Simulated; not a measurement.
## Run report: H$_{2}$O, geometry relaxation

The run: geometry relaxation of H$_{2}$O. Method and program: RKS PBE0-D4/def2-TZVP.

Figures and captions count atoms from 1; the log counts them from 0 in places.

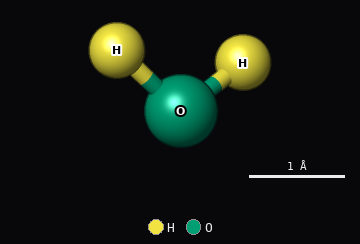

Figure 1. The input geometry (ball-and-stick view, seen at a tilt). Bond lengths as drawn: H–O 0.96 to 0.98 Å.

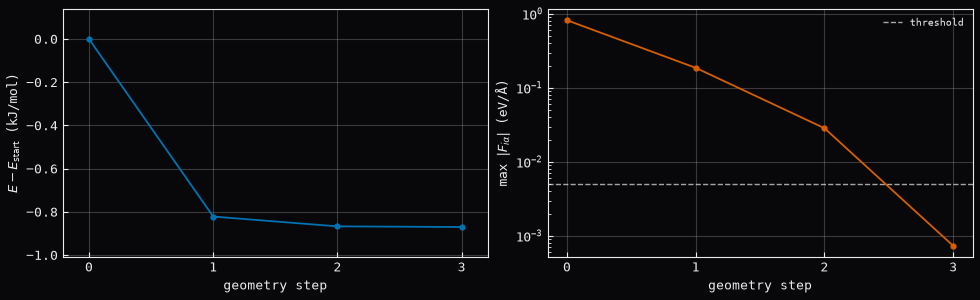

Figure 2. Progress of the relaxation, step by step (the first geometry is step 0 here and step 1 in the log).

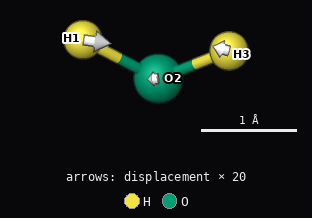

Figure 3. The starting structure with the displacements as white arrows, magnified 20 times (ball-and-stick view, seen at a tilt). The two geometries are laid on each other by the best rigid fit. The atom that moves furthest after the best rigid fit is H1 (0.015 Å). Largest moves by element: H 0.015 Å, O 0.007 Å. Among the contacts that change: H1–O2 0.977 → 0.960 Å. After 3 geometry steps the energy has fallen by 0.87 kJ/mol. Largest force component: 0.82 eV/Å at the start, 0.00073 eV/Å at the end. (Atoms are counted from 1 in the order of the input.)

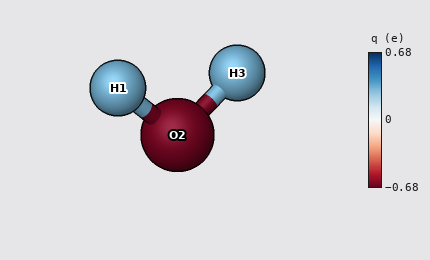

Figure 4. Mulliken charges, as the colour of each atom (ball-and-stick view, seen at a tilt; atoms are numbered from 1 in the order of the input; Mulliken charges depend strongly on the basis). By element: H +0.32 and O −0.65 e.

The input and output of the run follow.

## The input
```yaml
crystal:
  periodic: [false, false, false]
  atoms:
    - {symbol: H, position_ang: [0.144728, 1.165823, -2.002373]}
    - {symbol: O, position_ang: [-0.360284, 1.997025, -2.094594]}
    - {symbol: H, position_ang: [0.261047, 2.651991, -2.417440]}
basis:
  gaussian: {orbitals: def2-TZVP}
hamiltonian: {xc: pbe0, dispersion: d4}
relax: {f_tol: 0.005, max_steps: 200}
```

Launch command:
```bash
dft run in.yaml --threads 8 --pin off --events-out ev --progress --plain --max-ram 19148MiB
```

## Output
```
Functional definition: PBE0
  name "PBE0"
  cite "Adamo & Barone, J. Chem. Phys. 110, 6158 (1999) doi:10.1063/1.478522"
  cite "Perdew, Burke & Ernzerhof, Phys. Rev. Lett. 77, 3865 (1996) doi:10.1103/PhysRevLett.77.3865"
  parent pbe
  parameter a = 0.25
  parameter kappa = 0.804
  parameter beta = 0.06672455060314922
  exchange = (1 - a)*pbe_x(kappa = kappa, mu = beta*pi^2/3) + a*exact_x
  correlation = pbe_c(beta = beta)
239 factors; their error is unknown
mean field evaluation 1: about -2074.4217 eV, gradient 5.0e1 eV
mean field evaluation 2: about -2069.5000 eV, gradient 7.3e1 eV
mean field evaluation 4: about -2078.3204 eV, gradient 1.7e-1 eV
mean field evaluation 8: about -2078.3240 eV, gradient 2.5e-1 eV
mean field -2078.32404179 eV, -76.3769997970 hartree, gradient 3.4e-5 eV, S^2 0.000000; 0 other end points of the search recorded, 0 dependent functions left out
the calculation of the forces begins
reference -2078.32405594 eV, -76.3770003172 hartree; 5, 5 occupied and 38, 38 virtual orbitals, 239 factors
relax step   1: F+E_penalty+E_count = -2078.32831623 eV  Δ(F+E_penalty+E_count) = +0.000e0 eV  max|allowed force component| = 8.189e-1 eV/Å  Δτ_max = 0.0000 Å  (23 SCF iters, accepted)
these checks for a lower state are left out or cut short: starts, cluster_reference, orbital_swaps, neighbouring_geometries, increment
239 factors; their error is unknown
mean field evaluation 16: about -2078.3275 eV, gradient 9.8e-1 eV
mean field -2078.33257446 eV, -76.3773133671 hartree, gradient 1.2e-5 eV, S^2 0.000000; 0 other end points of the search recorded, 0 dependent functions left out
the calculation of the forces begins
reference -2078.33258849 eV, -76.3773138825 hartree; 5, 5 occupied and 38, 38 virtual orbitals, 239 factors
relax step   2: F+E_penalty+E_count = -2078.33683239 eV  Δ(F+E_penalty+E_count) = -8.516e-3 eV  max|allowed force component| = 1.864e-1 eV/Å  Δτ_max = 0.0113 Å  (27 SCF iters, accepted)
these checks for a lower state are left out or cut short: starts, cluster_reference, orbital_swaps, neighbouring_geometries, increment
239 factors; their error is unknown
mean field -2078.33304481 eV, -76.3773306521 hartree, gradient 1.2e-5 eV, S^2 0.000000; 0 other end points of the search recorded, 0 dependent functions left out
the calculation of the forces begins
reference -2078.33305883 eV, -76.3773311673 hartree; 5, 5 occupied and 38, 38 virtual orbitals, 239 factors
relax step   3: F+E_penalty+E_count = -2078.33730238 eV  Δ(F+E_penalty+E_count) = -4.700e-4 eV  max|allowed force component| = 2.847e-2 eV/Å  Δτ_max = 0.0052 Å  (28 SCF iters, accepted)
these checks for a lower state are left out or cut short: starts, cluster_reference, orbital_swaps, neighbouring_geometries, increment
239 factors; their error is unknown
mean field evaluation 32: about -2078.3295 eV, gradient 2.6e-1 eV
mean field -2078.33307678 eV, -76.3773318270 hartree, gradient 1.2e-5 eV, S^2 0.000000; 0 other end points of the search recorded, 0 dependent functions left out
the calculation of the forces begins
reference -2078.33309079 eV, -76.3773323417 hartree; 5, 5 occupied and 38, 38 virtual orbitals, 239 factors
relax step   4: F+E_penalty+E_count = -2078.33733256 eV  Δ(F+E_penalty+E_count) = -3.018e-5 eV  max|allowed force component| = 7.333e-4 eV/Å  Δτ_max = 0.0011 Å  (27 SCF iters, accepted)
239 factors; their error is unknown
mean field -2078.33307678 eV, -76.3773318270 hartree, gradient 1.2e-5 eV, S^2 0.000000; 1 other end points of the search recorded, 0 dependent functions left out
the calculation of the forces begins
reference -2078.33309079 eV, -76.3773323417 hartree; 5, 5 occupied and 38, 38 virtual orbitals, 239 factors
Total energy: -2078.33734657 eV, -76.3774887387 hartree
Atom 0 at     0.144297     1.180744    -2.006148 Å, force     0.000259     0.000120    -0.000095 eV/Å
Atom 1 at    -0.362250     1.991131    -2.092579 Å, force    -0.000733    -0.000180     0.000227 eV/Å
Atom 2 at     0.263444     2.642964    -2.415681 Å, force     0.000474     0.000060    -0.000132 eV/Å
Dipole moment:     0.417497    -0.058463    -0.087269 e Å
```

## Trajectory as extended XYZ (Å, eV, eV/Å), 4 frames, from step=1 to step=4
```
3
Properties=species:S:1:pos:R:3:forces:R:3 step=1 energy=-2078.32832
H     0.1447    1.1658   -2.0024   -0.3775   0.8189  -0.1203
O    -0.3603    1.9970   -2.0946    0.2820  -0.7588   0.1281
H     0.2610    2.6520   -2.4174    0.0954  -0.0600  -0.0078
3
Properties=species:S:1:pos:R:3:forces:R:3 step=2 energy=-2078.33683
H     0.1439    1.1768   -2.0050   -0.0717   0.1864  -0.0309
O    -0.3609    1.9923   -2.0932    0.0347  -0.1681   0.0352
H     0.2625    2.6458   -2.4162    0.0370  -0.0183  -0.0043
3
Properties=species:S:1:pos:R:3:forces:R:3 step=3 energy=-2078.33730
H     0.1448    1.1817   -2.0065   -0.0112  -0.0109   0.0056
O    -0.3633    1.9912   -2.0923    0.0285   0.0056  -0.0084
H     0.2639    2.6420   -2.4155   -0.0173   0.0053   0.0029
3
Properties=species:S:1:pos:R:3:forces:R:3 step=4 energy=-2078.33733
H     0.1443    1.1807   -2.0061    0.0003   0.0001  -0.0001
O    -0.3623    1.9911   -2.0926   -0.0007  -0.0002   0.0002
H     0.2634    2.6430   -2.4157    0.0005   0.0001  -0.0001
```

## Key numbers

- outcome: converged
- total energy: −2078.3373 eV
- mean-field energy: −2078.3331 eV
- dispersion energy: −0.0043 eV
- SCF solution under orbital rotations: stable
- largest force (length of the vector) at the end: 0.001 eV/Å
- dipole moment: 2.07 D
- hardware: 8 threads of Intel Xeon, 63 GiB of memory available, shared host
- peak memory: 0.59 GiB

Run time: the PBE0-D4/def2-TZVP relaxation behind this (3 atoms in its input) needed 0.35 s of wall time on 8 threads of Intel Xeon 6975P-C. The machine was shared, and the program was a development build.
